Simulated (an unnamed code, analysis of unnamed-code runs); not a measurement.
# The substitutional impurity Tl_Na in NaCl (Fm-3m) at charge 0, part 2 of 2

Aim: the structure, spin and electronic states of Tl_Na in NaCl (Fm-3m) with charge 0. The model is a cell of 64 host atoms with 1 Na taken out and 1 Tl put in.

unnamed code; plane-wave PAW DFT, PBEsol; relaxation and single points of a defect supercell.

So far: Set-up; Relaxation, PBEsol.

**3. Levels and charges at this geometry**

Level of this step: plane-wave PAW DFT, PBEsol; single point of a neutral defect supercell on the structure relaxed with PBEsol (unnamed code).

This run also reports how far each state near the gap is spread.

The input, q0.point/input.yaml:

```yaml
crystal:
  checkpoint: "../q0.relax_smeared.run"
  host: checkpoint
basis:
  ecutwfc: 420
  xc_grid: 2
hamiltonian:
  xc: pbesol
kpoints:
  mp_grid: { grid: [1, 1, 1] }
scf:
  occupations: { method: fermi_dirac, width: 0.01 }
  max_iter: 100
output:
  forces: true
  eigenvalues: true
  charged_corrections:
    epsilon: 2.57
    static_epsilon: 6.01
    defect_position: [0.5, 0.5, 0.5]
  eigenstates: { localisation: true }
  populations: true
  band_densities: [{ bands: [v1, v1] }, { bands: [c1, c1] }]
  write_density: true
  write_potential: true
  volumetric_format: npy
checkpoint:
  read: "../q0.relax_smeared.run"
  write: "../q0.point.run"
  compress: false
  write_wavefunctions: false
  write_every: 100000
```

On the command line:

```
dft run input.yaml --threads 4 --pin off --max-ram 14131MiB --backend cpu --events-out ev --progress --plain --runs-dir out
```

Numbers of over 12 decimals in the logs are rounded to 6 here.

The program printed:

```text
[...]
crystal.checkpoint: the structure is that of <dir>, a `relax` run, at its step 4: its result, under pbesol at a charge of 0 e; 64 atoms read, 0 with a starting moment; crystal.structure_sha256 for this input is
[...]
Crystal: 64 atoms, lattice volume = 1404.928 Å³
Basis set: ecut = 420 eV, 27609 PW (Γ), exchange–correlation on 150×150×150 points (8 copies of the dense FFT grid, shifted against one another)
Bands: 322, of which v1, the nominal top of the filled ones, is band 258 counted from 1 (257 counted from 0)
Symmetry: 1 space group operations
[...]
k-points: 1
[...]
Stability of the state it starts from, as read at its close in the unpolarized treatment: not read negative (Ritz values of 1 − χ₀K, real part plus size of imaginary part, from 1.1 to 1.4, by its mixing steps under no symmetry)
[...]
SCF iter   1: F=—  HF=-91106.770385 eV  |F-HF|=—  |Δ(HF+E_count)|=         —  Δρ=1.55e-6  dr2=3.13e-8  ethr=1.92e-11  ⟨swp⟩=4.0  Hψ=794  notcnv=0
[...]
SCF iter   2: F=-91106.770385 eV  HF=-91106.770385 eV  |F-HF|=3.93e-10  |Δ(HF+E_count)|=   8.38e-9  Δρ=5.48e-7  dr2=5.70e-9  ethr=6.07e-12  ⟨swp⟩=6.0  Hψ=1460  notcnv=0
SCF 1 converged in 2 iterations: F = -91106.770385 eV  dr2 = 5.70e-9
[...]
SCF converged after 2 iterations
Free energy (F): -91106.770385 eV
[...]
Internal energy: -91106.770385 eV  (E = F + TS)
E sigma→0 (E₀):  -91106.770385 eV
Fermi energy:    4.548359 eV
[...]
--- Forces (eV/Å), atoms counted from 1 ---
  atom   1  Na    -0.00030099    -0.00022845    -0.00028994
  atom   2  Na    -0.00033925     0.00009953    -0.00047427
  [... 9 atoms left out ...]
  atom  12  Na     0.00029063     0.00039671     0.00012961
  [... 6 atoms left out ...]
  atom  19  Na     0.00057836     0.00052016     0.00024148
  [... 11 atoms left out ...]
  atom  31  Cl    -0.00038826     0.00010313     0.00046133
  [... 2 atoms left out ...]
  atom  34  Na     0.00031237     0.00021404     0.00047838
  [... 11 atoms left out ...]
  atom  46  Cl    -0.00001251    -0.00074308    -0.00000120
  [... 6 atoms left out ...]
  atom  53  Cl     0.00044654    -0.00016003    -0.00035066
  [... 3 atoms left out ...]
  atom  57  Tl    -0.00022323    -0.00018366     0.00067159
  [... 3 atoms left out ...]
  atom  61  Cl    -0.00014409     0.00016029     0.00073287
  atom  62  Cl     0.00027451     0.00019996     0.00028641
  atom  63  Cl     0.00074901     0.00027599     0.00027268
  [... 1 atom left out ...]
  max |Σ_I F_I| component: 1.35e-5 eV/Å
--- Band table (eV) ---
[...]
--- Löwdin populations: 64 sites ---
  site symbol       q [e]
     0     Na      8.3102
     1     Na      8.3081
  [... 9 atoms left out ...]
    11     Na      8.3053
  [... 6 atoms left out ...]
    18     Na      8.3053
  [... 11 atoms left out ...]
    30     Cl      7.5607
  [... 2 atoms left out ...]
    33     Na      8.3053
  [... 11 atoms left out ...]
    45     Cl      7.5606
  [... 6 atoms left out ...]
    52     Cl      7.5606
  [... 3 atoms left out ...]
    56     Tl     12.8701
  [... 3 atoms left out ...]
    60     Cl      7.5607
    61     Cl      7.5607
    62     Cl      7.5606
  [... 1 atom left out ...]
  spilling = 0.002444 (of n_electrons = 516.000000)
--- Band densities, each state counted as filled ---
  window                                       electrons  max residual (eV)  cut levels
  bands: [v1, v1]                               2.000000             2.7e-9           0
  bands: [c1, c1]                               2.000000             1.7e-5           0
```

The job ended after 8.7 s (4 threads of Arm Neoverse V1, shared host; peak memory 1.5 GiB).

States next to the filling edge at the first k-point, on the run's own zero (eigenstates.tsv). The participation number counts the atoms that a state is spread over, of 64; bands count from 0.

```
spin  band  energy (eV)  occupation  participation  largest share on  share
both   252        1.134        2.00           12.0              Cl39   0.15
both   253        1.138        2.00           13.7              Cl23   0.08
both   254        1.382        2.00           33.7              Cl13   0.04
both   255        1.382        2.00           33.5              Cl22   0.04
both   256        1.382        2.00           33.7              Cl39   0.04
both   257        2.548        2.00            6.1              Tl57   0.33
both   258        6.549        0.00           60.5               Na2   0.02
both   259        7.510        0.00            7.0              Tl57   0.34
both   260        7.511        0.00            6.8              Tl57   0.34
both   261        7.511        0.00            7.0              Tl57   0.34
both   262        8.458        0.00           55.0               Cl8   0.03
```

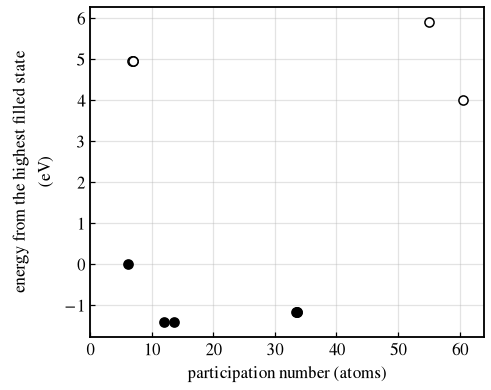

States next to the filling edge at the first k-point: energy against spread. Filled marks are occupied, open marks empty.

Under PBEsol at the zone centre alone, the highest filled state is spread over 6 of 64 atoms, and the lowest empty one, 4.00 eV above it, is spread over 61 of 64 atoms.

Löwdin populations of the atoms near the centre, and their excess over far atoms of the same element, which can also hold differences between inequivalent host sites (the log counts sites from 0):

```
atom  distance from the centre (Å)  electrons  excess
Tl57                          0.00     12.870       -
Cl46                          2.97      7.561  -0.090
Cl31                          2.97      7.561  -0.090
Cl53                          2.98      7.561  -0.091
Cl61                          2.98      7.561  -0.090
Cl63                          2.98      7.561  -0.091
Cl62                          2.98      7.561  -0.090
Na12                          3.99      8.305  -0.004
```

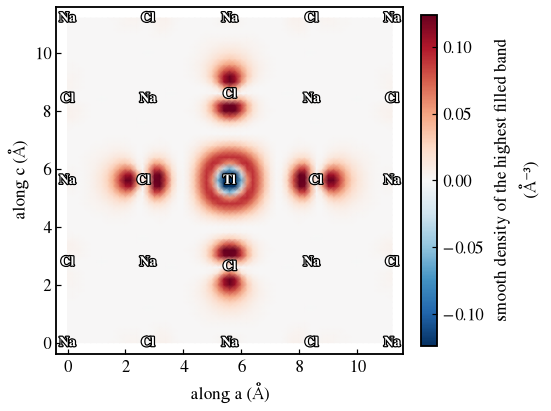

Smooth density of the highest filled band in the ac plane at fractional y = 0.500, through the centre, with atoms of Na and Cl and Tl within 0.45 Å of it.

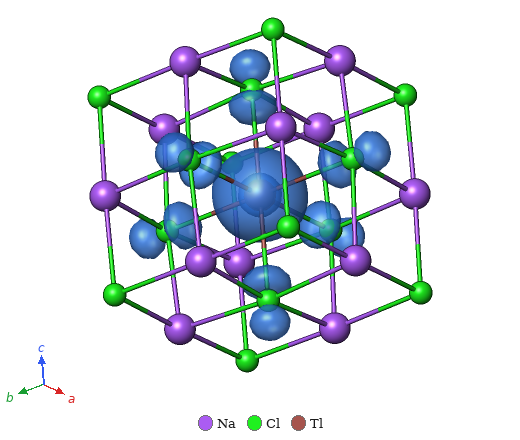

Surfaces of smooth density of the highest filled band = ±0.042 Å⁻³, which hold about 50 % of the integral of its size. The two colours are the two signs. Atoms within 5.5 Å of the centre are drawn.

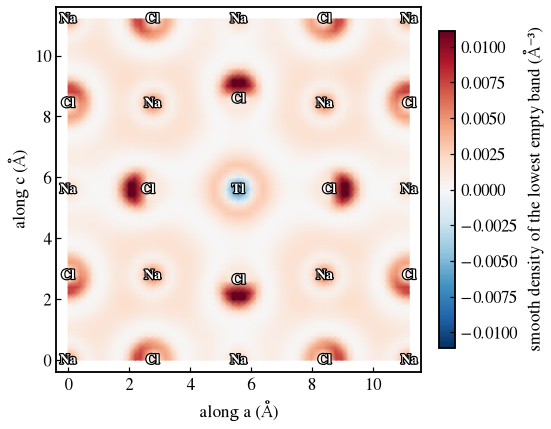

Smooth density of the lowest empty band in the ac plane at fractional y = 0.500, through the centre, with atoms of Na and Cl and Tl within 0.45 Å of it.

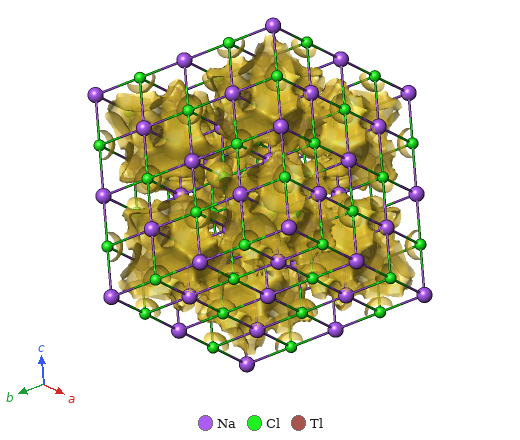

Surfaces of smooth density of the lowest empty band = ±0.0019 Å⁻³, which hold about 50 % of the integral of its size. The two colours are the two signs.

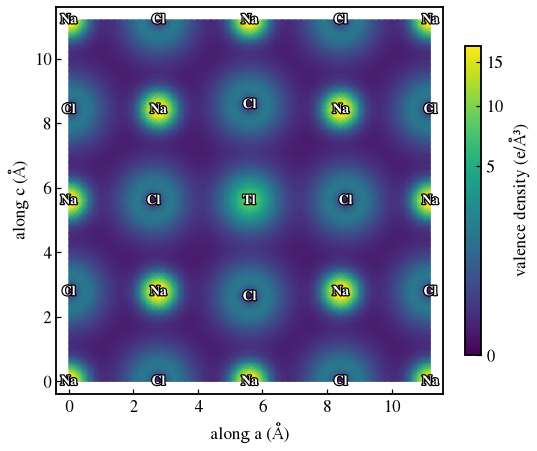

Valence density in the ac plane at fractional y = 0.500, through the centre, with atoms of Na and Cl and Tl within 0.45 Å of it. It is the smooth field of the valence electrons, not physical close to the nuclei. The colour scale is stretched toward low values.

From the caveats of place-levels on the PBEsol run of this state at the zone centre alone, each cut to its opening words:

- charge 0: its only k-point is the zone centre, where a defect's energies can be off by tenths of an eV or more

**4. What came out**

- charge: 0
- total moment: none, the run has no spin polarisation
- energy gained in the first finished relaxation of this state as set up: 0.71 eV, from the randomly displaced start
- largest displacement from the ideal sites: 0.18 Å
- neighbours of Tl57: Cl 2.98, Cl 2.98, Cl 2.98, Cl 2.98, Cl 2.98, Cl 2.98 Å
- move of Tl57 off its site: 0.00 Å
- highest filled state at the first k-point: spread over 6 of 64 atoms
- lowest empty state at the first k-point: 4.00 eV above it, spread over 61 of 64 atoms

At charge 0 the cell relaxes by 0.71 eV from its start (a figure that depends in part on that start) in its first finished relaxation; after the last one (PBEsol) atoms stand up to 0.18 Å from the ideal sites; at the first k-point the highest filled state is spread over 6 of 64 atoms and the lowest empty one lies 4.00 eV above it. place-levels (PBEsol) holds charge 0 at 0 μB, and puts (+1/0) at 1.04 eV above the valence top, with a gap of 5.01 eV. The energy fell by 0.707 eV from the randomly displaced start; against the sites as typed, Cl53 ends farthest off, by 0.18 Å, once the mean shift is taken out. Keep in mind: sampling at the zone centre alone can move energies of charged and open-shell states by tenths of an eV or more in cells of this size; PBEsol makes the gap too small and tends to spread out bound carriers; spin–orbit coupling, which can matter with heavy atoms, is left out.

[Logs are printed without paths, hosts, clocks, repeated set-up lines and the standing remarks that a program may print on its own settings, such as how far it seeks lower states.]

[Hosts, paths, dates, database ids (printed as entryN), source tags and the programs' standing remarks are cut or masked in the printed files.]

[A defect's name tells the site on which it was built; relaxed atoms can leave that site.]

[For some hosts the program warned that the k-mesh of the response run may be too coarse for force constants and the static dielectric constant; such warnings are not shown here.]
